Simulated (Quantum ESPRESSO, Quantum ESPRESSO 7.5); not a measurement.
**Ca(110): thickness series by an ASE script**

How thick must a slab of Ca(110) be?

Main program and level: Quantum ESPRESSO 7.5; plane-wave DFT, PBE, GBRV ultrasoft pseudopotentials.

Experimental background.

“Anisotropic work function of elemental crystals” (2019, arxiv:1902.07811) quotes from earlier work for Ca (polycrystalline sample, no single face): work function, loosely compared (polycrystalline sample, no single face) 2.87 eV.

### Step 1. Starting point

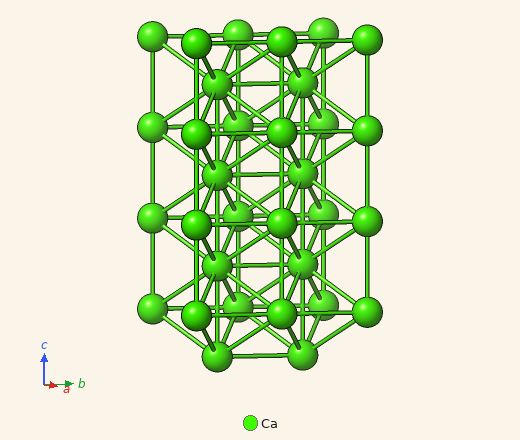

The starting structure, seen from the side, with the c axis up (calcium green). 1×2×1 cells are drawn. Some periodic images of atoms are drawn too.

The cell holds 8 atoms: 8 Ca. Its edges and angles: a = 5.580 Å, b = 3.946 Å, c = 28.810 Å, α = 90.0°, β = 90.0°, γ = 90.0°. It derives from Ca. Vacuum lies along c.

As a file:

```xyz
8
Lattice="5.5800 0.0000 0.0000 0.0000 3.9457 0.0000 0.0000 0.0000 28.8098" Properties=species:S:1:pos:R:3
Ca    2.7900    1.9728    7.5000
Ca    0.0000    0.0000    9.4728
Ca    2.7900    1.9728   11.4457
Ca    0.0000    0.0000   13.4185
Ca    2.7900    1.9728   15.3913
Ca    0.0000    0.0000   17.3641
Ca    2.7900    1.9728   19.3370
Ca    0.0000    0.0000   21.3098
```

### Step 2. The script

ASE writes the inputs, starts pw.x and reads the results. Under ESM bc1 the zero of energy of a symmetric slab is the vacuum, so the work function is minus the Fermi level.

run.py

```python
import json
import numpy as np
from ase.build import fcc110
from ase.calculators.espresso import Espresso, EspressoProfile

profile = EspressoProfile(command='mpirun -n 4 pw.x -nk 4', pseudo_dir='../pseudo')
pseudopotentials = {'Ca': 'ca_pbe_v1.uspp.F.UPF'}
system = {'ecutwfc': 40, 'ecutrho': 200, 'occupations': 'smearing', 'smearing': 'mv', 'degauss': 0.02}


def calculator(name, kpts, **extra):
    data = dict(control=dict(tprnfor=True, verbosity='high', disk_io='none'),
                system=system | extra,
                electrons=dict(conv_thr=1e-07, mixing_beta=0.4, mixing_mode='local-TF',
                               electron_maxstep=100))
    return Espresso(profile=profile, directory=name, pseudopotentials=pseudopotentials, kpts=kpts, input_data=data)


def centre(atoms):
    z = atoms.positions[:, 2]
    atoms.positions[:, 2] -= (z.max() + z.min()) / 2  # ESM wants the slab about z = 0
    return atoms


rows = []
for n in [3, 4, 5, 6, 7, 8]:
    slab = centre(fcc110('Ca', size=(1, 1, n), a=5.58, vacuum=7.5, periodic=True))
    slab.set_initial_magnetic_moments([0.0] * n)
    slab.calc = calculator(f'n{n}', (6, 8, 1), assume_isolated='esm', esm_bc='bc1')
    energy = slab.get_potential_energy()
    work = -slab.calc.get_fermi_level()
    force = slab.get_forces()[-1, 2]
    rows.append([n, energy, work, force])
    print(f'{n} layers: E = {energy:.5f} eV, work function {work:.3f} eV, force on the top atom {force:+.3f} eV/A')

n, energy = np.array(rows)[:, :2].T
slope, offset = np.polyfit(n[1:], energy[1:], 1)
area = np.linalg.norm(np.cross(*slab.cell[:2]))
gamma = offset / (2 * area) * 16.0218
print(f'bulk energy from the slope {slope:.5f} eV an atom; unrelaxed surface energy {gamma:.3f} J/m^2')
json.dump(dict(rows=rows, slope=slope, gamma=gamma), open('result.json', 'w'))
```

The run is started by

```console
$ OMP_NUM_THREADS=1 python run.py
```

What it wrote:

```text
3 layers: E = -3056.74334 eV, work function 2.775 eV, force on the top atom -0.206 eV/A
4 layers: E = -4076.15970 eV, work function 2.733 eV, force on the top atom -0.143 eV/A
5 layers: E = -5095.55913 eV, work function 2.800 eV, force on the top atom -0.106 eV/A
6 layers: E = -6114.95145 eV, work function 2.786 eV, force on the top atom -0.126 eV/A
7 layers: E = -7134.36866 eV, work function 2.777 eV, force on the top atom -0.132 eV/A
8 layers: E = -8153.77065 eV, work function 2.792 eV, force on the top atom -0.119 eV/A
bulk energy from the slope -1019.40314 eV an atom; unrelaxed surface energy 0.530 J/m^2
```

Elapsed: 19 min, on 4 MPI ranks of Arm Neoverse V2, shared host; peak memory 1.9 GiB.

The input that ASE wrote for the first run, and its log:

```
&CONTROL
   verbosity        = 'high'
   tprnfor          = .true.
   disk_io          = 'none'
   pseudo_dir       = '../pseudo'
/
&SYSTEM
   ecutwfc          = 40
   ecutrho          = 200
   occupations      = 'smearing'
   degauss          = 0.02
   smearing         = 'mv'
   assume_isolated  = 'esm'
   esm_bc           = 'bc1'
   ntyp             = 1
   nat              = 3
   ibrav            = 0
/
&ELECTRONS
   electron_maxstep = 100
   conv_thr         = 1e-07
   mixing_mode      = 'local-TF'
   mixing_beta      = 0.4
/
&IONS
/
&CELL
/
&FCP
/
&RISM
/
ATOMIC_SPECIES
Ca 40.078 ca_pbe_v1.uspp.F.UPF

K_POINTS automatic
6 8 1  0 0 0

CELL_PARAMETERS angstrom
5.58000000000000 0.00000000000000 0.00000000000000
0.00000000000000 3.94565583902094 0.00000000000000
0.00000000000000 0.00000000000000 18.94565583902094

ATOMIC_POSITIONS angstrom
Ca 0.0000000000 0.0000000000 -1.9728279195  
Ca 2.7900000000 1.9728279195 0.0000000000  
Ca 0.0000000000 0.0000000000 1.9728279195
```

```text
Program PWSCF v.7.5 starts
[citation notice left out]

     Parallel version (MPI & OpenMP), running on       4 processor cores
     Number of MPI processes:                 4
     Threads/MPI process:                     1

     MPI processes distributed on     1 nodes
[... 1 line left out ...]

Warning: card &CELL ignored
Warning: card &FCP ignored
Warning: card &RISM ignored

     Current dimensions of program PWSCF are:
     Max number of different atomic species (ntypx) = 10
     Max number of k-points (npk) =  40000
     Max angular momentum in pseudopotentials (lmaxx) =  4
     Message from routine setup:
     using ibrav=0 with symmetry is DISCOURAGED, use correct ibrav instead

     K-points division:     npool     =       4
     Subspace diagonalization in iterative solution of the eigenvalue problem:
     a serial algorithm will be used

     G-vector sticks info
     --------------------
     sticks:   dense  smooth     PW     G-vecs:    dense   smooth      PW
     Sum        1255     993    291               134471    96021   15179

     Using Slab Decomposition

     bravais-lattice index     =            0
     lattice parameter (alat)  =      10.5447  a.u.
     unit-cell volume          =    2814.8784 (a.u.)^3
     number of atoms/cell      =            3
     number of atomic types    =            1
     number of electrons       =        30.00
     number of Kohn-Sham states=           19
     kinetic-energy cutoff     =      40.0000  Ry
     charge density cutoff     =     200.0000  Ry
     scf convergence threshold =      1.0E-07
     mixing beta               =       0.4000
     number of iterations used =            8  local-TF  mixing
     Exchange-correlation= SLA  PW   PBE  PBE
                           (   1   4   3   4   0   0   0)

     Effective Screening Medium Method
     =================================
     Boundary Conditions: Vacuum-Slab-Vacuum
     total charge in unit cell        =   0.0000
     grid points for fit at edges     =        4

[... 10 lines left out ...]
     PseudoPot. # 1 for Ca read from file:
     ../pseudo/ca_pbe_v1.uspp.F.UPF
     Pseudo is Ultrasoft + core correction, Zval = 10.0
     Generated by new atomic code, or converted to UPF format
     Using radial grid of  845 points,  6 beta functions with:
                l(1) =   0
                l(2) =   0
                l(3) =   1
                l(4) =   1
                l(5) =   2
                l(6) =   2
     Q(r) pseudized with  8 coefficients,  rinner =    1.500   1.500   1.500
                                                       1.500   1.500

     atomic species   valence    mass     pseudopotential
     Ca               10.00    40.07800     Ca( 1.00)

      8 Sym. Ops., with inversion, found

                                    s                        frac. trans.

      isym =  1     identity

 cryst.   s( 1) = (     1          0          0      )
[... 458 lines left out ...]

          k = 0.0000 0.0000 0.0000 ( 12059 PWs)   bands (ev):

   -45.6371 -45.6352 -45.0021 -26.6470 -26.6173 -26.6034 -26.5981 -26.5368
   -26.5339 -26.0213 -25.9638 -25.9162  -6.2064  -4.6689  -3.0866  -2.8004
    -2.0582  -1.8479  -1.8339

     occupation numbers
     1.0000   1.0000   1.0000   1.0000   1.0000   1.0000   1.0000   1.0000
     1.0000   1.0000   1.0000   1.0000   1.0000   1.0000   1.0615   0.4667
     0.0000   0.0000   0.0000

[... 152 lines left out ...]

     the Fermi energy is    -2.7749 ev

!    total energy              =    -224.66651164 Ry
     estimated scf accuracy    <          8.4E-09 Ry
     smearing contrib. (-TS)   =      -0.00326364 Ry
     internal energy E=F+TS    =    -224.66324800 Ry

     The total energy is F=E-TS. E is the sum of the following terms:
     one-electron contribution =     395.25445877 Ry
     hartree contribution      =    -205.83091398 Ry
     xc contribution           =     -35.13774255 Ry
     ewald contribution        =    -378.94905025 Ry

     convergence has been achieved in  20 iterations

     negative rho (up, down):  2.335E-06 0.000E+00

     Forces acting on atoms (cartesian axes, Ry/au):

     atom    1 type  1   force =     0.00000000    0.00000000    0.00800706
     atom    2 type  1   force =     0.00000000    0.00000000    0.00000000
     atom    3 type  1   force =     0.00000000    0.00000000   -0.00800706
     The non-local contrib.  to forces
     atom    1 type  1   force =     0.00000000    0.00000000   -0.02932292
     atom    2 type  1   force =     0.00000000    0.00000000    0.00000000
     atom    3 type  1   force =     0.00000000    0.00000000    0.02932292
     The ionic contribution  to forces
     atom    1 type  1   force =     0.00000000   -0.00000000  -29.05165082
     atom    2 type  1   force =    -0.00000000    0.00000000   -0.00000000
     atom    3 type  1   force =     0.00000000   -0.00000000   29.05165082
     The local contribution  to forces
     atom    1 type  1   force =     0.00000000    0.00000000   29.09165258
     atom    2 type  1   force =     0.00000000    0.00000000   -0.00000510
     atom    3 type  1   force =    -0.00000000   -0.00000000  -29.09166278
     The core correction contribution to forces
     atom    1 type  1   force =    -0.00000000    0.00000000   -0.00269994
     atom    2 type  1   force =     0.00000000   -0.00000000    0.00000000
     atom    3 type  1   force =     0.00000000   -0.00000000    0.00269994
     The Hubbard contrib.    to forces
     atom    1 type  1   force =     0.00000000    0.00000000    0.00000000
     atom    2 type  1   force =     0.00000000    0.00000000    0.00000000
     atom    3 type  1   force =     0.00000000    0.00000000    0.00000000
     The SCF correction term to forces
     atom    1 type  1   force =    -0.00000000    0.00000000    0.00002307
     atom    2 type  1   force =     0.00000000   -0.00000000   -0.00000000
     atom    3 type  1   force =     0.00000000    0.00000000   -0.00002307

     Total force =     0.011324     Total SCF correction =     0.000033
     Message from routine punch:
     Nothing written, as per user request (disk_io='none')

[... 1 line left out ...]

[... 1 line left out ...]

[... 1 line left out ...]

[... 3 lines left out ...]

[... 1 line left out ...]

[... 2 lines left out ...]

[... 1 line left out ...]

[... 1 line left out ...]

=------------------------------------------------------------------------------=
   JOB DONE.
=------------------------------------------------------------------------------=
```

Read from the output:

```
surface energy                     : 0.5301 J/m²
work function of the thickest slab : 2.792 eV
```

The work function by layers:

```tsv
layers	work function (eV)
3.00	2.77
4.00	2.73
5.00	2.8
6.00	2.79
7.00	2.78
8.00	2.79
```

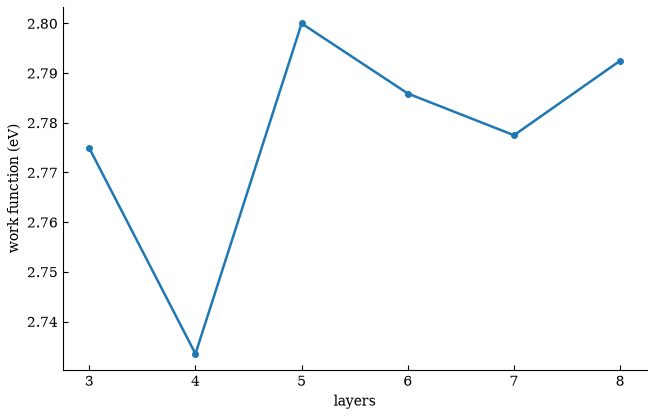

Work function, plotted against layers.

The force on the top atom along the normal by layers:

```tsv
layers	force on the top atom along the normal (eV/Å)
3.00	-0.206
4.00	-0.143
5.00	-0.106
6.00	-0.126
7.00	-0.132
8.00	-0.119
```

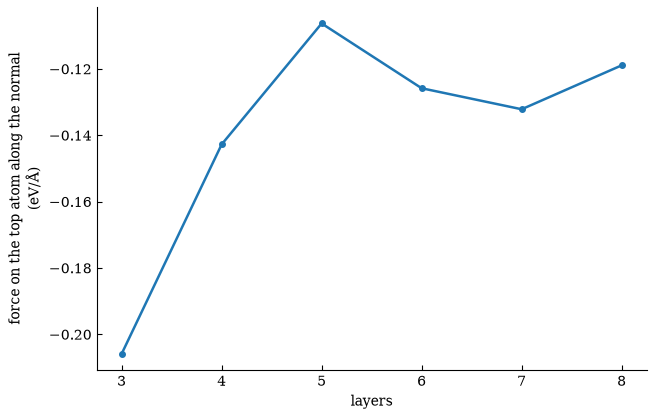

Force on the top atom along the normal, plotted against layers.

The energy less the bulk line's slope by layers:

```tsv
layers	energy less the bulk line's slope (meV)
3.00	1466
4.00	1453
5.00	1457
6.00	1467
7.00	1453
8.00	1454
```

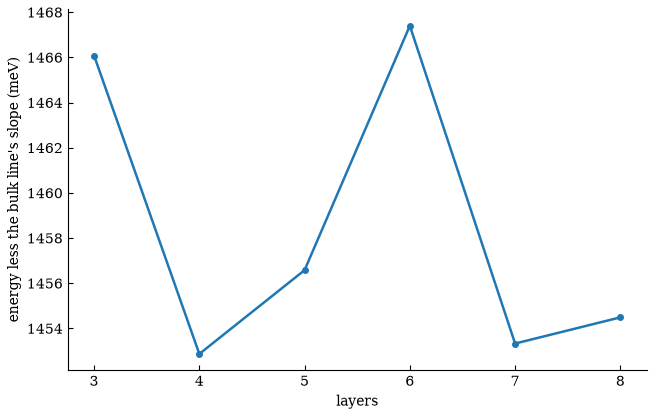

Energy less the bulk line's slope against layers.

### Step 3. Running the series: PBE, SSSP efficiency

Level of this step: plane-wave DFT, PBE, SSSP efficiency pseudopotentials (Quantum ESPRESSO 7.5).

run.py, as its differences from the input of step 2:

```diff
@@ -6,4 +6,4 @@
 profile = EspressoProfile(command='mpirun -n 4 pw.x -nk 4', pseudo_dir='../pseudo')
-pseudopotentials = {'Ca': 'ca_pbe_v1.uspp.F.UPF'}
-system = {'ecutwfc': 40, 'ecutrho': 200, 'occupations': 'smearing', 'smearing': 'mv', 'degauss': 0.02}
+pseudopotentials = {'Ca': 'Ca_pbe_v1.uspp.F.UPF'}
+system = {'ecutwfc': 45, 'ecutrho': 360, 'occupations': 'smearing', 'smearing': 'mv', 'degauss': 0.02}
```

The run is started by

```console
$ OMP_NUM_THREADS=1 python run.py
```

What it wrote:

```text
3 layers: E = -3056.74511 eV, work function 2.774 eV, force on the top atom -0.208 eV/A
4 layers: E = -4076.16207 eV, work function 2.734 eV, force on the top atom -0.144 eV/A
5 layers: E = -5095.56214 eV, work function 2.800 eV, force on the top atom -0.114 eV/A
6 layers: E = -6114.95497 eV, work function 2.786 eV, force on the top atom -0.124 eV/A
7 layers: E = -7134.37280 eV, work function 2.778 eV, force on the top atom -0.135 eV/A
8 layers: E = -8153.77538 eV, work function 2.791 eV, force on the top atom -0.120 eV/A
bulk energy from the slope -1019.40373 eV an atom; unrelaxed surface energy 0.530 J/m^2
```

It took 25 min on 4 MPI ranks; peak memory 3 GiB.

Numbers from this step:

```
work function of the thickest slab : 2.791 eV
```

Work function against layers:

```tsv
layers	work function (eV)
3.00	2.77
4.00	2.73
5.00	2.8
6.00	2.79
7.00	2.78
8.00	2.79
```

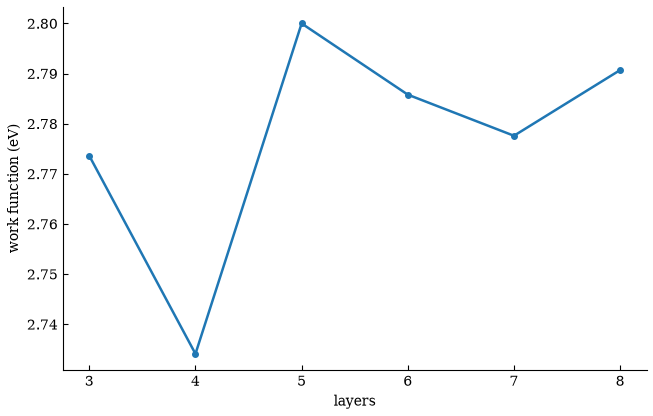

Work function against layers.

The force on the top atom along the normal by layers:

```tsv
layers	force on the top atom along the normal (eV/Å)
3.00	-0.208
4.00	-0.144
5.00	-0.114
6.00	-0.124
7.00	-0.135
8.00	-0.120
```

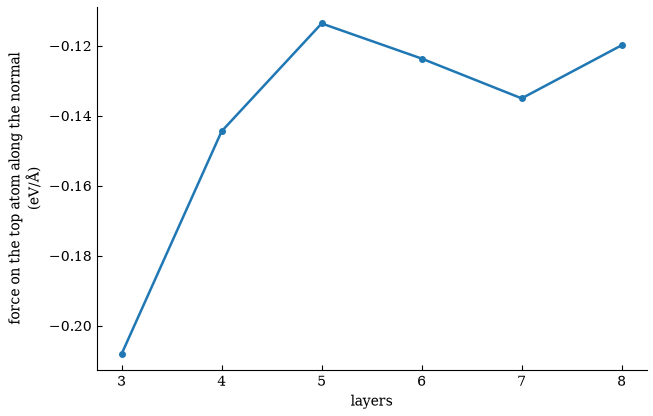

Force on the top atom along the normal against layers.

Energy less the bulk line's slope against layers:

```tsv
layers	energy less the bulk line's slope (meV)
3.00	1466
4.00	1453
5.00	1457
6.00	1467
7.00	1453
8.00	1454
```

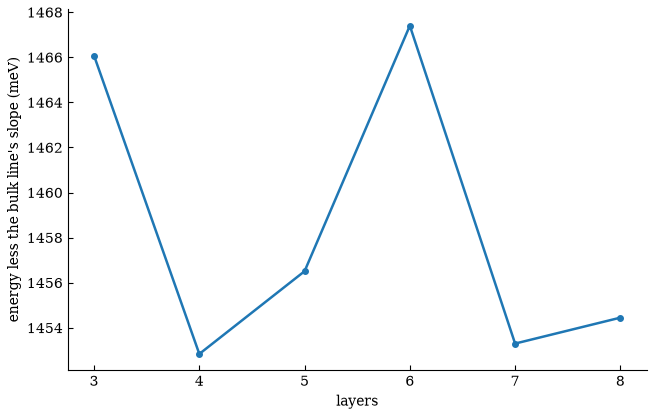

Energy less the bulk line's slope against layers.

### Step 4. The script, with ecutrho = 20

Another try, with an input changed as a hurried user might.

Level of this step: plane-wave DFT, PBE, GBRV ultrasoft pseudopotentials (Quantum ESPRESSO 7.5).

run.py, as its differences from the input of step 2:

```diff
@@ -7,3 +7,3 @@
 pseudopotentials = {'Ca': 'ca_pbe_v1.uspp.F.UPF'}
-system = {'ecutwfc': 40, 'ecutrho': 200, 'occupations': 'smearing', 'smearing': 'mv', 'degauss': 0.02}
+system = {'ecutwfc': 40, 'ecutrho': 20, 'occupations': 'smearing', 'smearing': 'mv', 'degauss': 0.02}
 
@@ -14,3 +14,3 @@
                 electrons=dict(conv_thr=1e-07, mixing_beta=0.4, mixing_mode='local-TF',
-                               electron_maxstep=100))
+                               electron_maxstep=60))
     return Espresso(profile=profile, directory=name, pseudopotentials=pseudopotentials, kpts=kpts, input_data=data)
@@ -25,3 +25,3 @@
 rows = []
-for n in [3, 4, 5, 6, 7, 8]:
+for n in [3, 4, 5]:
     slab = centre(fcc110('Ca', size=(1, 1, n), a=5.58, vacuum=7.5, periodic=True))
```

The run is started by

```console
$ OMP_NUM_THREADS=1 python run.py
```

What it wrote:

```text
subprocess.CalledProcessError: the calculator's command failed
```

Run time: 2 s. Hardware: 4 MPI ranks; peak memory 0.33 GiB.

The input that ASE wrote for the run that failed, and its log:

```
&CONTROL
   verbosity        = 'high'
   tprnfor          = .true.
   disk_io          = 'none'
   pseudo_dir       = '../pseudo'
/
&SYSTEM
   ecutwfc          = 40
   ecutrho          = 20
   occupations      = 'smearing'
   degauss          = 0.02
   smearing         = 'mv'
   assume_isolated  = 'esm'
   esm_bc           = 'bc1'
   ntyp             = 1
   nat              = 3
   ibrav            = 0
/
&ELECTRONS
   electron_maxstep = 60
   conv_thr         = 1e-07
   mixing_mode      = 'local-TF'
   mixing_beta      = 0.4
/
&IONS
/
&CELL
/
&FCP
/
&RISM
/
ATOMIC_SPECIES
Ca 40.078 ca_pbe_v1.uspp.F.UPF

K_POINTS automatic
6 8 1  0 0 0

CELL_PARAMETERS angstrom
5.58000000000000 0.00000000000000 0.00000000000000
0.00000000000000 3.94565583902094 0.00000000000000
0.00000000000000 0.00000000000000 18.94565583902094

ATOMIC_POSITIONS angstrom
Ca 0.0000000000 0.0000000000 -1.9728279195  
Ca 2.7900000000 1.9728279195 0.0000000000  
Ca 0.0000000000 0.0000000000 1.9728279195
```

```text
Program PWSCF v.7.5 starts
[citation notice left out]

     Parallel version (MPI & OpenMP), running on       4 processor cores
     Number of MPI processes:                 4
     Threads/MPI process:                     1

     MPI processes distributed on     1 nodes
[... 1 line left out ...]

Warning: card &CELL ignored
Warning: card &FCP ignored
Warning: card &RISM ignored

     Current dimensions of program PWSCF are:
     Max number of different atomic species (ntypx) = 10
     Max number of k-points (npk) =  40000
     Max angular momentum in pseudopotentials (lmaxx) =  4

 %%%%%%%%%%%%%%%%%%%%%%%%%%%%%%%%%%%%%%%%%%%%%%%%%%%%%%%%%%%%%%%%%%%%%%%%%%%%%%
     Error in routine set_cutoff (1):
     ecutrho <= ecutwfc?!?
 %%%%%%%%%%%%%%%%%%%%%%%%%%%%%%%%%%%%%%%%%%%%%%%%%%%%%%%%%%%%%%%%%%%%%%%%%%%%%%

     stopping ...
```

The program refused the input before any cycle.

The fault put into the input: a density cutoff under four times the waves' (ecutrho = 20).

ecutrho can't lie under ecutwfc; four times for norm-conserving files and more for ultrasoft ones is the rule.

### Step 5. Worked from the printed numbers

γ = (E_N − N e_bulk)/(2A). The excess of the thickest slab is 1.454 eV and A = 22.017 Å²: 1.454/(2 × 22.017) × 16.02 = 0.53 J/m² (1 eV/Å² = 16.02 J/m²); the fit's intercept gives 0.53.

### Step 6. Summary of results

* work function of the thickest slab, PBE, GBRV ultrasoft: 2.79 eV
* unrelaxed surface energy, PBE, GBRV ultrasoft: 0.53 J/m²
* work function of the thickest slab, PBE, SSSP efficiency: 2.79 eV
* unrelaxed surface energy, PBE, SSSP efficiency: 0.53 J/m²

The thickest slab gives a work function of 2.79 eV and the series an unrelaxed surface energy of 0.53 J/m² (PBE, GBRV ultrasoft). The work function swings by 0.07 eV over 3 to 8 layers and by 0.02 eV over the last step; confined states crossing the Fermi level and the finite mesh both contribute. From 3 layers on it stays within 0.1 eV. The force on the top atom of the thickest slab points inwards (0.12 eV/Å). The slabs are cut from the bulk at the tabulated lattice constant and not relaxed; the surface energy comes from a straight line through the energies of all but the thinnest slab.

Computed beside measured:

| quantity | measured | PBE, GBRV | PBE, SSSP efficiency |
| --- | --- | --- | --- |
| work function, loosely compared (polycrystalline sample, no single face) (eV) | 2.87 | 2.79 (-0.08 eV) | 2.79 (-0.08 eV) |

Measured values from arxiv:1902.07811 (2019).

Verdict: A polycrystal averages over faces, so this is a loose comparison.

[Logs are printed without paths, hosts, clocks, repeated set-up lines and the standing remarks that a program may print on its own settings, such as how far it seeks lower states.]

[Hosts, paths, dates, database ids (printed as entryN), source tags and the programs' standing remarks are cut or masked in the printed files.]

[Maps of the electrostatic potential energy from the unnamed code leave out the sawtooth potential of an applied field or a dipole correction, so their vacuum need not be flat; planar profiles and work functions include it.]
